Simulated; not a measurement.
# Cs3Pt: a listed cell, distorted in several ways, part 2 of 2

How do energy, forces, pressure and gap of Cs3Pt change under random distortions, further strains and shifts, swapped elements? Each case is one self-consistent run.

DFT PBEsol, scalar-relativistic, plane waves, PAW. Earlier steps stand in the parts before.

## (6) Substitution of an element, cell strained: Cs → K

input.yaml reads:

```yaml
crystal:
  lattice:
    - [5.327547712, 0.0, 0.0]
    - [0.0, 5.327547712, 0.0]
    - [0.0, 0.0, 5.327547712]
  atoms:
    - { symbol: K, position: [0.0, 0.0, 0.5] }
    - { symbol: K, position: [0.0, 0.5, 0.0] }
    - { symbol: K, position: [0.5, 0.0, 0.0] }
    - { symbol: Pt, position: [0.5, 0.5, 0.5] }
basis:
  ecutwfc: 420
kpoints:
  mp_grid: { grid: [8, 8, 8] }
hamiltonian:
  xc: pbesol
scf:
  occupations: { method: gaussian, width: 0.1 }
output:
  forces: true
  stress: true
  eigenvalues: true
  write_density: true
  write_potential: true
  elf: true
  volumetric_format: npy
```

Command:

```
$ dft run input.yaml --threads 1 --pin off --max-ram 1331MiB --backend cpu --events-out ev --progress --plain --runs-dir out
```

The log of the run:

```text
Warning: RAYON_NUM_THREADS=1 ignored (pool sized by the plan → 1); use --threads N
Engine: dft, x86_64-unknown-linux-gnu
Pseudopotentials: kind: paw
Pseudopotential: K, paw, valence charge 9, recommended cutoff 420 eV (normal), K.paw
Pseudopotential: Pt, paw, valence charge 18, recommended cutoff 420 eV (normal), Pt.paw
Functional definition: PBEsol
  exchange = pbesol_x
  correlation = pbesol_c
Crystal: 4 atoms, lattice volume = 151.211 Å³
Basis set: ecut = 420 eV, 2945 PW (Γ), exchange–correlation on 72×72×72 points (8 copies of the dense FFT grid, shifted against one another)
Bands: 27, of which v1, the nominal top of the filled ones, is band 23 counted from 1 (22 counted from 0)
Symmetry: 48 space group operations
Space group: Pm-3m (ITA 221), of the structure as read, at distance tolerance 5.3e-5 Å
k-points: 35 of 512
Non-local potential: K, projectors of the file, l = 0: 3, l = 1: 2, l = 2: 2
Non-local potential: Pt, projectors of the file, l = 0: 3, l = 1: 2, l = 2: 2, l = 3: 1
PAW form: soft (Blöchl's): semilocal exchange-correlation on the pseudo side does not see the compensation charge
PAW frozen core: K, regenerated for the run's functional, and the local potential with it (the file was generated under x = pbe(κ = 0.804, μ = 0.2195149727645171), c = pbe(β = 0.06672455060314922))
PAW frozen core: Pt, regenerated for the run's functional, and the local potential with it (the file was generated under x = pbe(κ = 0.804, μ = 0.2195149727645171), c = pbe(β = 0.06672455060314922))
PAW one-centre angular grid: K, 110 points (default); XC on 64 Gauss nodes
PAW one-centre angular grid: Pt, 590 points (default); XC on 64 Gauss nodes
Initial density: superposition of atomic densities (neutral atoms: chi_scale 0, normalization atom), corrected by the library's trained network
Initial wavefunctions: pseudopotential atomic-orbital guess
Functional: x = pbesol(κ = 0.804, μ = 0.12345679012345678), c = pbesol(β = 0.046)
SCF iter   1: F=—  HF=-16930.691755 eV  |F-HF|=—  |Δ(HF+E_count)|=         —  Δρ=2.38e-3  dr2=1.18e-2  ethr=1.77e-3  ⟨swp⟩=6.2  Hψ=4011  notcnv=0
preconditioner: auto → Kerker (q_TF=auto, 2.229 Å⁻¹)  [metal: Δε(μ)=0.010 eV  Ē_g=11.122 eV  σ=0.100 eV  W_gap=0.06  n_scr=26 (ndim 8)  ℏωp=16.8 eV  f_vac=0.000  D(μ)=3.60/eV (n_scr^D=26)]
SCF iter   2: F=—  HF=-16930.691564 eV  |F-HF|=—  |Δ(HF+E_count)|=   1.91e-4  Δρ=1.40e-3  dr2=5.74e-3  ethr=2.62e-5  ⟨swp⟩=1.2  Hψ=1240  notcnv=0
SCF iter   3: F=—  HF=-16930.690870 eV  |F-HF|=—  |Δ(HF+E_count)|=   6.95e-4  Δρ=7.33e-4  dr2=2.27e-3  ethr=1.27e-5  ⟨swp⟩=2.0  Hψ=1122  notcnv=0
SCF iter   4: F=—  HF=-16930.690607 eV  |F-HF|=—  |Δ(HF+E_count)|=   2.63e-4  Δρ=2.91e-4  dr2=3.42e-4  ethr=5.05e-6  ⟨swp⟩=2.0  Hψ=1083  notcnv=0
SCF iter   5: F=—  HF=-16930.690543 eV  |F-HF|=—  |Δ(HF+E_count)|=   6.43e-5  Δρ=1.03e-4  dr2=2.30e-5  ethr=7.61e-7  ⟨swp⟩=2.2  Hψ=1234  notcnv=0
SCF iter   6: F=—  HF=-16930.690481 eV  |F-HF|=—  |Δ(HF+E_count)|=   6.15e-5  Δρ=2.10e-5  dr2=1.25e-6  ethr=5.12e-8  ⟨swp⟩=2.0  Hψ=1168  notcnv=0
SCF iter   7: F=—  HF=-16930.690482 eV  |F-HF|=—  |Δ(HF+E_count)|=   6.13e-7  Δρ=6.04e-6  dr2=1.12e-7  ethr=2.77e-9  ⟨swp⟩=2.0  Hψ=1115  notcnv=0
SCF iter   8: F=-16930.690482 eV  HF=-16930.690482 eV  |F-HF|=4.00e-10  |Δ(HF+E_count)|=   5.47e-8  Δρ=1.41e-6  dr2=4.85e-9  ethr=2.22e-10  ⟨swp⟩=8.3  Hψ=5461  notcnv=0
SCF 1 converged in 8 iterations: F = -16930.690482 eV  dr2 = 4.85e-9
SCF converged after 8 iterations
Free energy (F): -16930.690482 eV
Harris-Foulkes:  -16930.690482 eV  (|F-HF|=4.00e-10)
Internal energy: -16930.672602 eV  (E = F + TS)
E sigma→0 (E₀):  -16930.681542 eV
Entropy (-TS):   -0.017880 eV (-4.470 meV/atom)
Fermi energy:    5.261365 eV
--- Per-component energies (eV) ---
  E_band       = -731.291689
  E_kinetic    = 1399.083559
  E_local      = -4783.897625  (includes V_loc(G=0)·N_el)
  E_nonlocal   = 247.323566
  E_hartree    = 1788.512387
  E_xc         = -656.912342
  E_vxc        = -788.201984  (∫ρ·V_xc dr)
  E_paw        = -11603.484558  (= ΣΔE_a)
  E_vpaw       = -382.627277  (= ΣTr[D̂ρ^β])
  E_aug_tail   = 0.000184  (compensation charges beyond the density's cutoff)
  E_ewald      = -3321.908409
  E_core_change = 0.610637  (= ΣΔE_core)
  E_smearing   = -0.017880  (= −TS)
  E_closure    = -0.000000  (closes the sum)
  Σ components = -16930.690482   (vs F -16930.690482, Δ=0.00e0)
--- Forces (eV/Å), atoms counted from 1 ---
  atom   1  K      0.00000000    -0.00000000    -0.00000000
  atom   2  K      0.00000000    -0.00000000     0.00000000
  atom   3  K      0.00000000    -0.00000000    -0.00000000
  atom   4  Pt     0.00000000    -0.00000000     0.00000000
  max |Σ_I F_I| component: 2.59e-28 eV/Å
--- Stress (GPa, compression-positive) ---
       -1.451598       0.000000       0.000000
        0.000000      -1.451598       0.000000
        0.000000       0.000000      -1.451598
  P = ⅓ Tr σ = -1.4516 GPa (-14.516 kbar)
--- Band table (eV; the first three rows and the last of 35) ---
  k-point 0: bands = ["-90.9928", "-45.2080", "-45.2080", "-45.2080", "-26.1630", "-26.0945", "-26.0945", "-9.9216", "-9.9216", "-9.9216", "-9.5979", "-9.5979", "-9.5979", "-9.5424", "-9.5424", "-9.5424", "1.9740", "4.0005", "4.0005", "4.2112", "4.2112", "4.2112", "5.2908", "8.2102", "8.2102", "8.2102", "8.5562"]
  k-point 1: bands = ["-90.9928", "-45.2080", "-45.2080", "-45.2080", "-26.1607", "-26.0968", "-26.0944", "-9.9148", "-9.9148", "-9.9113", "-9.6008", "-9.6008", "-9.5993", "-9.5577", "-9.5468", "-9.5468", "2.0675", "4.0179", "4.0278", "4.2161", "4.2183", "4.2183", "5.2910", "7.5501", "8.1204", "8.1204", "8.6367"]
  k-point 2: bands = ["-90.9928", "-45.2080", "-45.2080", "-45.2080", "-26.1542", "-26.1031", "-26.0944", "-9.8970", "-9.8970", "-9.8819", "-9.6108", "-9.6108", "-9.6029", "-9.5993", "-9.5558", "-9.5558", "2.3299", "4.0599", "4.0975", "4.2280", "4.2357", "4.2357", "5.1765", "6.9368", "7.9475", "7.9475", "8.8719"]
  k-point 34: bands = ["-90.9928", "-45.2080", "-45.2080", "-45.2080", "-26.1167", "-26.1167", "-26.1167", "-10.1345", "-9.7984", "-9.7984", "-9.7984", "-9.6414", "-9.6414", "-9.4817", "-9.4817", "-9.4817", "3.5253", "4.0198", "4.0198", "4.0198", "4.4087", "4.4087", "6.9383", "6.9383", "6.9383", "7.0176", "7.3534"]
```

Wall time 3.5 s (1 thread of an x86-64 CPU, shared host); peak memory 0.48 GiB.

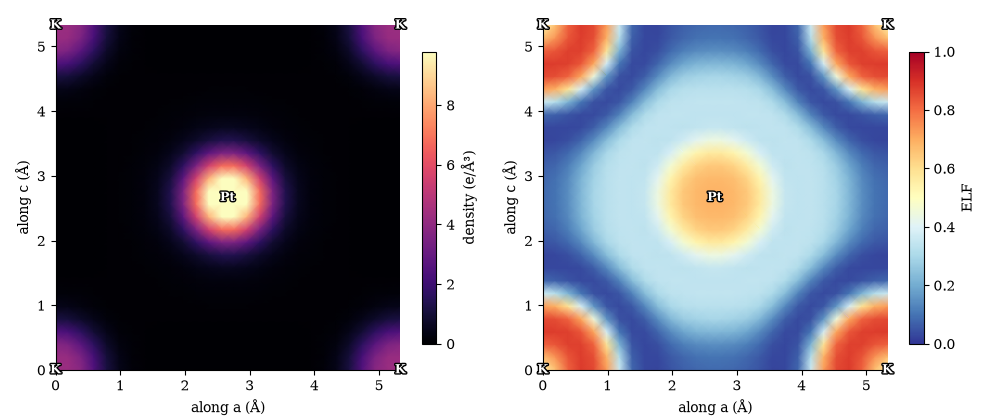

Density (left) and ELF (right) in a lattice plane of the grid's cell (edges 5.33 and 5.33 Å, at 0.500 of the third edge), which holds K and Pt. Only atoms in the plane are labelled; the density scale stops at 9.80 e/Å³. Both are smooth fields of the valence electrons: close to the nuclei they are not physical.

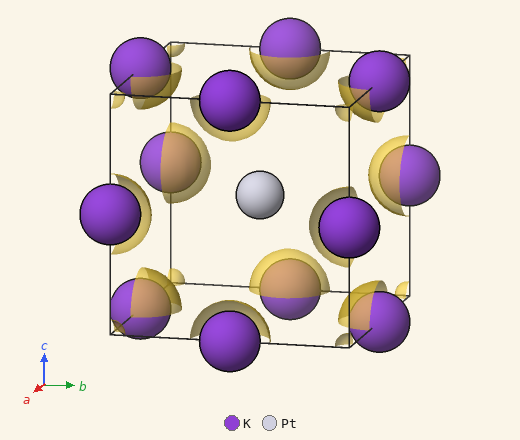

Surface of ELF = 0.81, drawn in one cell.

The highest ELF values outside the cores: 0.87 between the atoms, 2.7 Å from K.

## (7) Changed: hubbard.sites [{species: Pt, l: d, u_eff: 4.0}], hubbard.double_counting fll

Edit input.yaml of step 6 so:

```diff
@@ -16,2 +16,3 @@
   xc: pbesol
+  hubbard: { sites: [{ species: Pt, l: d, u_eff: 4.0 }], double_counting: fll }
 scf:
@@ -20,7 +21,3 @@
   forces: true
+  eigenvalues: true
   stress: true
-  eigenvalues: true
-  write_density: true
-  write_potential: true
-  elf: true
-  volumetric_format: npy
```

Command:

```
$ dft run input.yaml --threads 1 --pin off --max-ram 1331MiB --backend cpu --events-out ev --progress --plain --runs-dir out
```

The log of the run, shortened:

```text
Warning: RAYON_NUM_THREADS=1 ignored (pool sized by the plan → 1); use --threads N
K: projections on atomic orbitals take those of the free atom [Ne] 3s2 3p6 4s1, of charge +0.00 (hamiltonian.pseudopotentials.projection_atoms); the dataset's partial waves leave at most 2.3e-7 of an orbital's norm unspanned inside its sphere
Pt: projections on atomic orbitals take those of the free atom [Kr 4d10 4f14] 5s2 5p6 5d9 6s1, of charge +0.00 (hamiltonian.pseudopotentials.projection_atoms); the dataset's partial waves leave at most 9.1e-5 of an orbital's norm unspanned inside its sphere
[...]
[... 4 set-up lines as earlier in the session ...]
[...]
Crystal: 4 atoms, lattice volume = 151.211 Å³
[...]
SCF iter  11: F=-16930.072000 eV  HF=-16930.072000 eV  |F-HF|=4.47e-8  |Δ(HF+E_count)|=   5.44e-9  Δρ=4.42e-6  dr2=6.67e-8  ethr=2.22e-10  ⟨swp⟩=6.9  Hψ=4163  notcnv=0
[...]
SCF converged after 11 iterations
Free energy (F): -16930.072000 eV
[...]
E sigma→0 (E₀):  -16930.063015 eV
Entropy (-TS):   -0.017969 eV (-4.492 meV/atom)
Fermi energy:    5.223913 eV
[...]
--- Forces (eV/Å), atoms counted from 1 ---
  atom   1  K      0.00000000     0.00000000    -0.00000000
  atom   2  K      0.00000000    -0.00000000    -0.00000000
  atom   3  K     -0.00000000    -0.00000000    -0.00000000
  atom   4  Pt     0.00000000    -0.00000000    -0.00000000
[...]
--- Stress (GPa, compression-positive) ---
       -1.502206       0.000000       0.000000
        0.000000      -1.502206       0.000000
        0.000000       0.000000      -1.502206
  P = ⅓ Tr σ = -1.5022 GPa (-15.022 kbar)
--- Band table (eV; the first three rows and the last of 35) ---
[... band rows left out ...]
[...]
Occupation matrices written to <dir>
```

Run time: 4.6 s. Hardware: 1 thread of an x86-64 CPU, shared host; peak memory 0.55 GiB.

```csv
run,ending,energy change,pressure (GPa),gap (eV),force (eV/Å),cycles,time
step 6,converged,0,-1.5,0.00,0.00,8,3.5 s
variant,converged,+154.6 meV/atom (U changed: no physical gain or loss),-1.5,0.00,0.00,11,4.6 s
```

Changing the Hubbard U moves the energy by +154.6 meV/atom. The U term adds an energy of its own, so the shift says nothing about which run is better.

## (8) Summary of results

This closing draws on all 2 parts.

```
step                                               case  energy (meV/atom)  pressure (GPa)  largest force (eV/Å)  gap on the mesh (eV)
   2             random moves and strain, cell strained               +0.0            -1.4                  0.37                  0.00
   3                         a change within a subgroup             -20.6*            -0.7                  0.17                  0.00
   4                     a distortion of lower symmetry             +21.9*            -0.1                  0.99                  0.00
   6  substitution of an element, cell strained: Cs → K                n/a            -1.5                  0.00                  0.00
```

Energies are counted from step 2, with the smearing taken to zero; a star marks another k mesh, which can shift energies by itself, so starred rows don't rank against the others. Other atoms or functionals have another zero of energy (n/a). A gap of 0.00 means none on the mesh at this level.

What this shows: Among the distorted cells of the listed formula and level the largest force, 0.99 eV/Å, acts on Cs3 in step 4. The distorted cells of the listed formula and level show no gap on the mesh. The runs treat Pt without spin-orbit coupling.
